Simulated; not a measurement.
# V_F-V_Mg in MgF2 (P4_2/mnm), charge 0, part 2 of 2

How does the lattice of MgF2 (P4_2/mnm) respond to V_F-V_Mg at charge 0, and which states lie at the filling edge? The model is a cell of 72 host atoms with 1 F and 1 Mg taken out.

Plane-wave PAW DFT, PBEsol; relaxation and single points of a defect supercell.

So far: Starting point; Geometry, PBEsol.

## (2) Geometry, PBEsol (continued)

Level of this step: plane-wave PAW DFT, PBEsol; relaxation of all atoms of a defect supercell; PAW set soft_1.

Step by step:

| step | energy less that of the first step (eV) | largest force component (eV/Å) |
| --- | --- | --- |
| 1 | 0.0000 | 1.5589 |
| 2 | -0.8320 | 0.8185 |
| 3 | -1.4532 | 0.1529 |
| 4 | -1.4615 | 0.0173 |
| 5 | -1.4615 | 0.0173 |

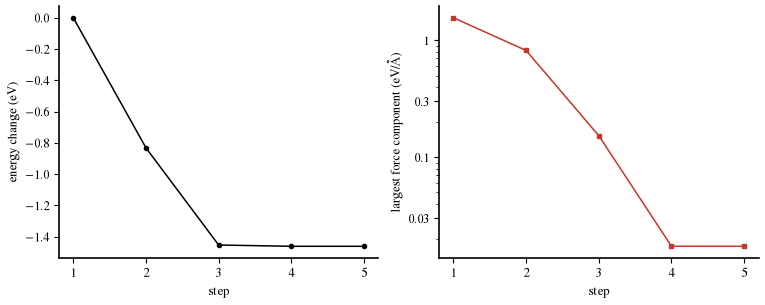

Energy and largest force along the relaxation.

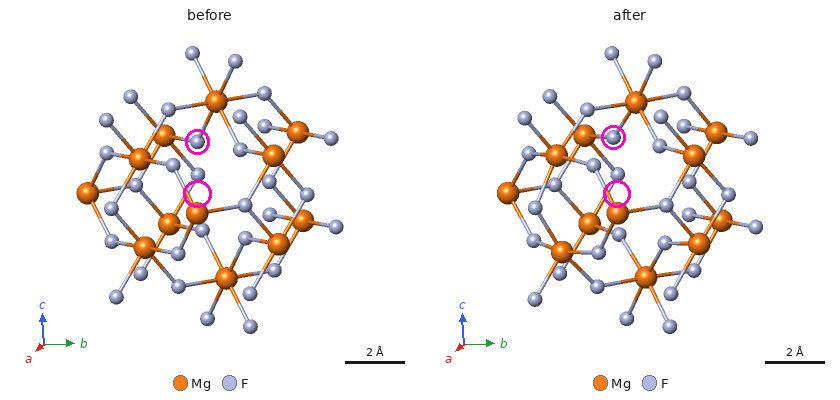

Before and after: the atoms that start within 5 Å of the centre. F33, which moves most, is ringed if it is among them. A ring with no atom in it marks the empty centre.

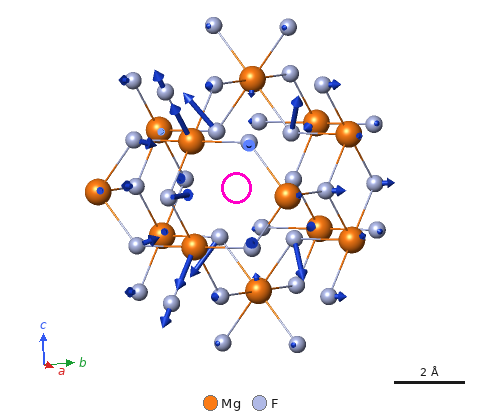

Displacements in the relaxation from the typed sites near the centre, exaggerated, the mean shift taken out; the longest in the cell stands for 0.19 Å. A ring marks the centre wherever it is empty.

The atoms that moved most (Å, from the sites as typed, ahead of the random displacement, the mean shift of all atoms taken out):

| atom | dx | dy | dz | length |
| --- | --- | --- | --- | --- |
| F33 | -0.006 | -0.122 | 0.150 | 0.194 |
| F26 | 0.120 | 0.006 | -0.149 | 0.192 |
| F27 | -0.007 | -0.116 | -0.146 | 0.187 |
| F31 | 0.114 | 0.008 | 0.147 | 0.186 |
| Mg66 | 0.084 | -0.084 | 0.140 | 0.183 |
| Mg60 | 0.083 | -0.083 | -0.140 | 0.183 |
| F46 | -0.118 | 0.117 | 0.000 | 0.166 |
| F52 | 0.041 | -0.042 | 0.078 | 0.097 |

The largest force component ends at 0.0173 eV/Å, within the tolerance of 0.02 eV/Å. The energy fell by 1.46 eV, counted from the randomly displaced start.

The atoms nearest to the centre after the run:

| atom | distance (Å) |
| --- | --- |
| F27 | 2.357 |
| F33 | 2.361 |
| F31 | 2.363 |
| F26 | 2.363 |
| Mg60 | 2.921 |
| Mg66 | 2.922 |
| F28 | 2.994 |
| Mg19 | 3.189 |
| Mg29 | 3.190 |
| F32 | 3.230 |
| F22 | 3.231 |

## (3) Levels and charges at this geometry

The relaxed structure is kept and the sampling changed to a 2×2×2 shifted mesh. This run also reports how far each state near the gap is spread, and the spin density at the nuclei.

The sampling is now a 2×2×2 shifted mesh.

Input file q0_M1.point/input.yaml:

```yaml
crystal:
  checkpoint: "../q0_M1.relax.run"
  host: checkpoint
basis:
  ecutwfc: 420
  xc_grid: 2
hamiltonian:
  xc: pbesol
  pseudopotentials: { kind: paw, paw: { folder: soft_1 }, xc_functional: pbe }
kpoints:
  mp_grid: { grid: [2, 2, 2], shift: [0.5, 0.5, 0.5] }
magnetization:
  spin_polarized: true
  initial_magnetization: 1
  spin_locking: { lock_magnetization: hard }
scf:
  occupations: { method: fermi_dirac, width: 0.01 }
  max_iter: 100
output:
  forces: true
  eigenvalues: true
  charged_corrections:
    epsilon: [2.03, 2.03, 2.06]
    static_epsilon: [5.73, 5.73, 4.84]
    defect_position: [0.325866, 0.674134, 0.5]
  eigenstates: { localisation: true }
  populations: true
  efg: {}
  band_densities: [{ bands: [v1, v1] }, { bands: [c1, c1] }]
  write_density: true
  write_potential: true
  volumetric_format: npy
  elf: true
checkpoint:
  read: "../q0_M1.relax.run"
  write: "../q0_M1.point.run"
  compress: false
  write_wavefunctions: false
  write_every: 100000
```

Run with:

```sh
$ dft run input.yaml --threads 8 --pin off --max-ram 15073MiB --backend cpu --events-out ev --progress --plain --runs-dir out
```

Numbers of over 12 decimals in the logs are rounded to 6 here.

The log of the run:

```text
[...]
crystal.checkpoint: the structure is that of <dir>, a `relax` run, at its step 5: its result, under pbesol at a charge of 0 e; 70 atoms read, 0 with a starting moment; crystal.structure_sha256 for this input is
[...]
Crystal: 70 atoms, lattice volume = 791.292 Å³
Basis set: ecut = 420 eV, 15483 PW (Γ), exchange–correlation on 128×128×128 points (8 copies of the dense FFT grid, shifted against one another)
Bands: 350, of which v1, the nominal top of the filled ones, is band 280 counted from 1 (279 counted from 0)
Symmetry: 1 space group operations
[...]
k-points: 4 of 8 (time reversal used)
[...]
Starting moments: Σ|m| = 1 μB on 70 of 70 sites; this step starts from the density that it was given
[...]
SCF iter  15: F=-81707.683043 eV  HF=-81707.683043 eV  |F-HF|=9.02e-10  |Δ(HF+E_count)|=   2.63e-9  Δρ=6.28e-7 (↑1.63e-7 ↓6.28e-7)  dr2=1.98e-9  dr2_m=7.41e-10  M=1.000 μB ∫|m|=1.067 μB  ethr=3.06e-12  ⟨swp⟩=5.0  Hψ=12788  notcnv=0
SCF 1 converged in 15 iterations: F = -81707.683043 eV  dr2 = 1.98e-9
[...]
SCF converged after 15 iterations
Stability checked in part: among states of this total moment the steps that led to this state did not find it unstable. No probe was made; neither looks for a lower state of another moment (fixed_total_moment; see scf.lower_state_search)
Magnetization: 1.0000 μB (280.0000 up, 279.0000 down)
Absolute magnetization: 1.0673 μB (∫|ρ↑−ρ↓|, with the PAW one-centre terms)
[...]
Per-site moments (μB) at R_I (Å): [(-1.724196190253699e-5, 0.816693), (-3.9547832030024155e-5, 0.819397), (0.00110186, 0.818891), [... 67 left out ...]
Free energy (F): -81707.683043 eV
[...]
Internal energy: -81707.676192 eV  (E = F + TS)
E sigma→0 (E₀):  -81707.679617 eV
Entropy (-TS):   -0.006851 eV (-0.098 meV/atom)
Fermi energy:    2.072475 (↑ 5.416671, ↓ 2.072475) eV
[...]
--- Forces (eV/Å), atoms counted from 1 ---
  atom   1  Mg     0.00271085    -0.01148547     0.00696329
  atom   2  Mg     0.00889619    -0.01101033     0.00163829
  [... 16 atoms left out ...]
  atom  19  Mg    -0.00517412     0.01294472     0.01866391
  [... 6 atoms left out ...]
  atom  26  F     -0.00067344     0.00055585     0.00033823
  atom  27  F     -0.00545315    -0.01373939    -0.00321422
  atom  28  F     -0.03112901     0.02739754     0.00058380
  atom  29  Mg    -0.01230827    -0.00071610    -0.01647778
  [... 1 atom left out ...]
  atom  31  F      0.01367904     0.00228633     0.00147191
  atom  32  F      0.00952192    -0.00862271     0.00952318
  atom  33  F      0.00242145     0.00746630    -0.00167688
  [... 26 atoms left out ...]
  atom  60  Mg    -0.00759208     0.00857202     0.01854158
  [... 5 atoms left out ...]
  atom  66  Mg    -0.00717240     0.00963526    -0.01717576
  [... 4 atoms left out ...]
  max |Σ_I F_I| component: 1.04e-5 eV/Å
--- PAW observables at the nuclei: V_zz in 10²¹ V/m², potentials from the cell's mean, atoms counted from 1 ---
  [... 36 lines on atoms farther from the defect left out ...]
  atom  19  Mg V_zz =    +0.600299   η = 0.5776   by run symmetry: allowed
            electrostatic potential = -1100.264033 V   contact ρ = 7790.599113 e/Å³   contact ρ_s (e/Å³): all electrons -0.028902, valence -0.028441
  [... 12 lines on atoms farther from the defect left out ...]
  atom  26  F  V_zz =    -5.692766   η = 0.6934   by run symmetry: allowed
[...]
atom  27  F  V_zz =    -5.642116   η = 0.6888   by run symmetry: allowed
[...]
atom  28  F  V_zz =    +7.406160   η = 0.5493   by run symmetry: allowed
[...]
atom  29  Mg V_zz =    +0.600525   η = 0.5652   by run symmetry: allowed
[...]
atom  31  F  V_zz =    -5.607554   η = 0.6771   by run symmetry: allowed
[...]
atom  32  F  V_zz =    -4.811045   η = 0.3985   by run symmetry: allowed
[...]
atom  33  F  V_zz =    -5.689957   η = 0.6907   by run symmetry: allowed
[...]
atom  60  Mg V_zz =    +2.110874   η = 0.0799   by run symmetry: allowed
[...]
atom  66  Mg V_zz =    +2.114493   η = 0.0829   by run symmetry: allowed
[...]
--- Band table (eV; the first three rows and the last of 8) ---
[...]
[... further k-points left out ...]
--- Löwdin populations: 70 sites ---
  site symbol       q [e]    m [muB]
     0     Mg      8.3446    -0.0002
     1     Mg      8.3437    -0.0001
  [... 16 atoms left out ...]
    18     Mg      8.3388    -0.0013
  [... 6 atoms left out ...]
    25      F      7.6673     0.1613
    26      F      7.6684     0.1598
    27      F      7.6232     0.2037
    28     Mg      8.3388    -0.0013
  [... 1 atom left out ...]
    30      F      7.6695     0.1584
    31      F      7.7699     0.0080
    32      F      7.6673     0.1613
  [... 26 atoms left out ...]
    59     Mg      8.3262    -0.0002
  [... 5 atoms left out ...]
    65     Mg      8.3262    -0.0002
  [... 4 atoms left out ...]
  spilling = 0.004241 (of n_electrons = 559.000000)
--- Band densities, each state counted as filled ---
  window                                       electrons  max residual (eV)  cut levels
  bands: [v1, v1]                    1.000000 + 1.000000             2.8e-8           0
  bands: [c1, c1]                    1.000000 + 1.000000             3.2e-6           0
```

Wall time 2.3 min (8 threads of Arm Neoverse V2, shared host); peak memory 8.8 GiB.

Under PBEsol at a 2×2×2 shifted mesh the largest force component on this structure is 0.03 eV/Å.

From eigenstates.tsv, first k-point; energies on the run's zero. The participation number counts the atoms that a state is spread over, of 70; bands count from 0.

| spin | band | energy (eV) | occupation | participation | largest share on | share |
| --- | --- | --- | --- | --- | --- | --- |
| down | 273 | 1.768 | 1.00 | 9.2 | F33 | 0.16 |
| down | 274 | 1.871 | 1.00 | 7.7 | F27 | 0.20 |
| down | 275 | 1.901 | 1.00 | 6.7 | F33 | 0.22 |
| down | 276 | 1.914 | 1.00 | 7.3 | F31 | 0.21 |
| down | 277 | 1.983 | 1.00 | 8.4 | F28 | 0.18 |
| down | 278 | 2.048 | 0.92 | 6.5 | F33 | 0.20 |
| down | 279 | 2.092 | 0.13 | 7.2 | F28 | 0.22 |
| down | 280 | 9.014 | 0.00 | 28.2 | Mg60 | 0.10 |
| down | 281 | 9.937 | 0.00 | 39.4 | Mg60 | 0.08 |
| down | 282 | 10.571 | 0.00 | 55.4 | F44 | 0.03 |
| down | 283 | 10.657 | 0.00 | 57.4 | F16 | 0.03 |
| up | 274 | 1.654 | 1.00 | 9.0 | F26 | 0.19 |
| up | 275 | 1.660 | 1.00 | 9.4 | F26 | 0.18 |
| up | 276 | 1.689 | 1.00 | 12.6 | F33 | 0.14 |
| up | 277 | 1.724 | 1.00 | 12.5 | F31 | 0.16 |
| up | 278 | 1.795 | 1.00 | 10.2 | F26 | 0.17 |
| up | 279 | 1.817 | 1.00 | 10.4 | F31 | 0.17 |
| up | 280 | 9.009 | 0.00 | 28.3 | Mg60 | 0.10 |
| up | 281 | 9.931 | 0.00 | 39.5 | Mg60 | 0.08 |
| up | 282 | 10.563 | 0.00 | 55.4 | F44 | 0.03 |
| up | 283 | 10.650 | 0.00 | 57.4 | F16 | 0.03 |
| up | 284 | 11.147 | 0.00 | 48.3 | F38 | 0.04 |

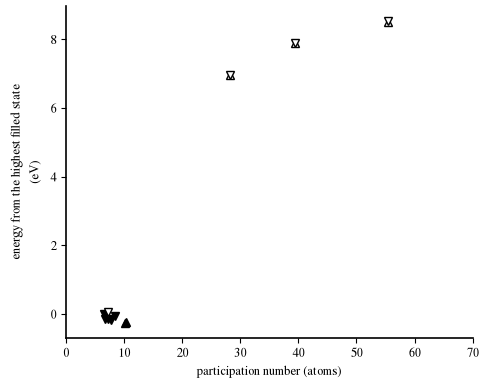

States next to the filling edge at the first k-point: energy against spread. Filled marks are occupied, open marks empty; triangles up and down are the spins.

Löwdin populations of the atoms near the centre, and their excess over far atoms of the same element, which can also hold differences between inequivalent host sites (the log counts sites from 0):

| atom | distance from the centre (Å) | electrons | excess |
| --- | --- | --- | --- |
| F27 | 2.36 | 7.668 | -0.107 |
| F33 | 2.36 | 7.667 | -0.108 |
| F31 | 2.36 | 7.669 | -0.105 |
| F26 | 2.36 | 7.667 | -0.108 |
| Mg60 | 2.92 | 8.326 | -0.018 |
| Mg66 | 2.92 | 8.326 | -0.018 |
| F28 | 2.99 | 7.623 | -0.152 |
| Mg19 | 3.19 | 8.339 | -0.006 |

The largest moments in the atoms' spheres: F28 0.19, F33 0.14, F26 0.14, F27 0.14, F31 0.14, F18 0.02 μB.

Contact couplings A = (2/3) μ0 ge μB gN μN ρs / (2S h), for each element's most abundant magnetic isotope:

| atom | isotope | distance from the centre (Å) | contact spin density (e/Å³) | A (MHz) |
| --- | --- | --- | --- | --- |
| F27 | 19F | 2.36 | 0.0390 | 24.3 |
| F31 | 19F | 2.36 | 0.0388 | 24.2 |
| F26 | 19F | 2.36 | 0.0386 | 24.1 |
| F33 | 19F | 2.36 | 0.0383 | 23.9 |
| F28 | 19F | 2.99 | 0.0291 | 18.1 |
| F18 | 19F | 4.53 | 0.00845 | 5.3 |
| F58 | 19F | 4.54 | 0.00837 | 5.2 |
| F6 | 19F | 4.54 | 0.00794 | 4.9 |
| F70 | 19F | 4.54 | 0.00776 | 4.8 |
| F44 | 19F | 5.58 | -0.00464 | -2.9 |

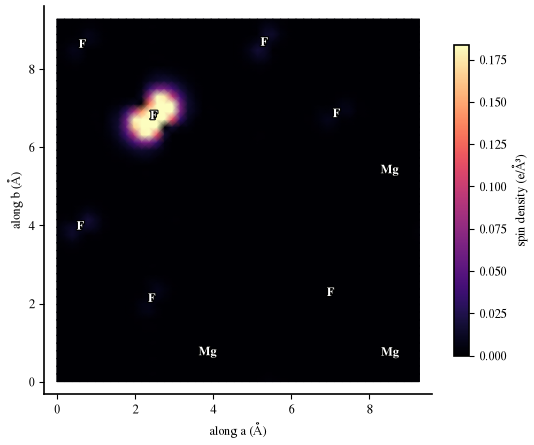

Spin density in the ab plane at fractional z = 0.500, through the centre, with atoms of Mg and F within 0.45 Å of it.

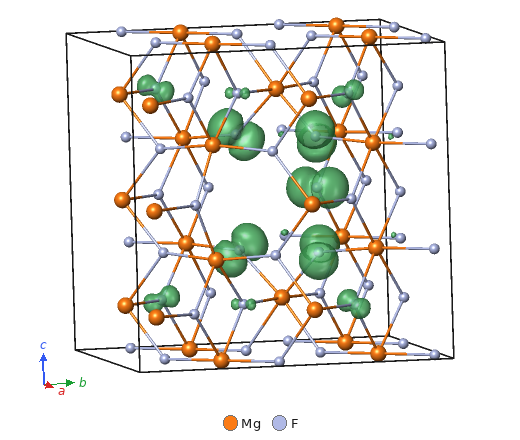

Surface of spin density = 0.023 e/Å³, which holds about 70 % of the integral of its size.

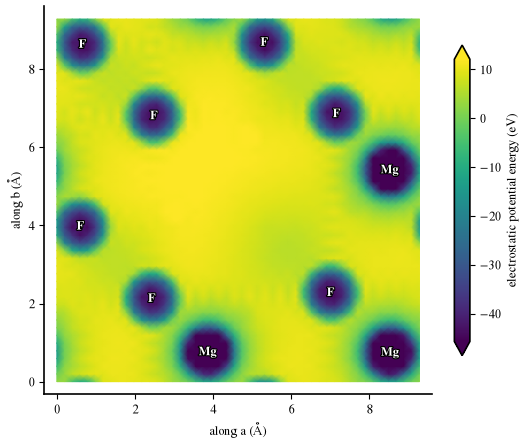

Electrostatic potential energy in the ab plane at fractional z = 0.500, through the centre, with atoms of Mg and F within 0.45 Å of it. With pseudopotentials it is smooth inside the atoms' cores, unlike the true potential.

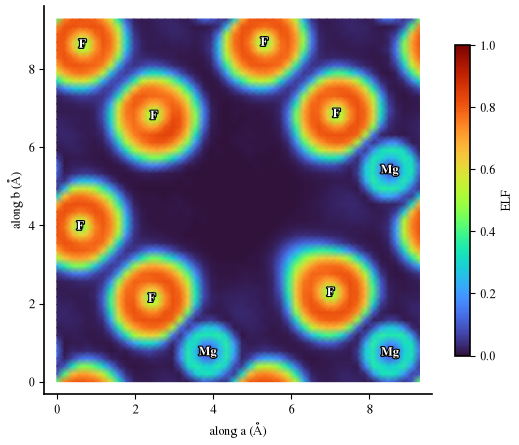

ELF in the ab plane at fractional z = 0.500, through the centre, with atoms of Mg and F within 0.45 Å of it. It is the smooth field of the valence electrons, not physical close to the nuclei.

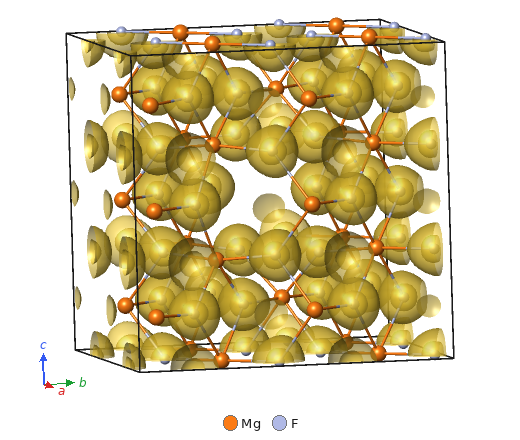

Surface of ELF = 0.76.

From the caveats of place-levels on the PBEsol run of this state at a 2×2×2 shifted mesh, each cut to its opening words:

- charge 0 (1 μB): the far atoms show a dipole or second moment of the defect's charge, for which the correction takes or leaves out 0.111 eV: further moments aren't read, and [...]
- charge 0 (1 μB): its displacements don't fall off away from the defect: farther atoms stand 0.041 Å off the host's places

## (4) Results

```
charge                                                                 : 0
total moment                                                           : 1.00 μB, locked in the input
energy gained in the first finished relaxation of this state as set up : 1.46 eV, from the randomly displaced start
largest displacement from the ideal sites                              : 0.19 Å
atoms nearest to the centre                                            : F 2.36, F 2.36, F 2.36, F 2.36, Mg 2.92, Mg 2.92 Å
states at the filling edge                                             : filled in part
largest moment in an atom's sphere                                     : 0.19 μB on F28
```

In words: At charge 0 the cell relaxes by 1.46 eV from its start (a figure that depends in part on that start) in its first finished relaxation; after the last one (PBEsol) atoms stand up to 0.19 Å from the ideal sites. place-levels (PBEsol) holds charge 0 at 1 μB, and puts (+1/0) at 0.00 eV (with band filling) and (0/−1) at 0.99 eV above the valence top, with a gap of 6.89 eV. The energy fell by 1.461 eV from the randomly displaced start; against the sites as typed, F33 ends farthest off, by 0.19 Å, once the mean shift is taken out. Under PBEsol at a 2×2×2 shifted mesh, some levels at the filling edge are filled in part, under a smearing of 0.01 eV. What this leaves open: PBEsol makes the gap too small and tends to spread out bound carriers.

[Logs are printed without paths, hosts, clocks, repeated set-up lines and the standing remarks that a program may print on its own settings, such as how far it seeks lower states.]

[Hosts, paths, dates, database ids (printed as entryN), source tags and the programs' standing remarks are cut or masked in the printed files.]

[A defect's name tells the site on which it was built; relaxed atoms can leave that site.]

[For some hosts the program warned that the k-mesh of the response run may be too coarse for force constants and the static dielectric constant; such warnings are not shown here.]
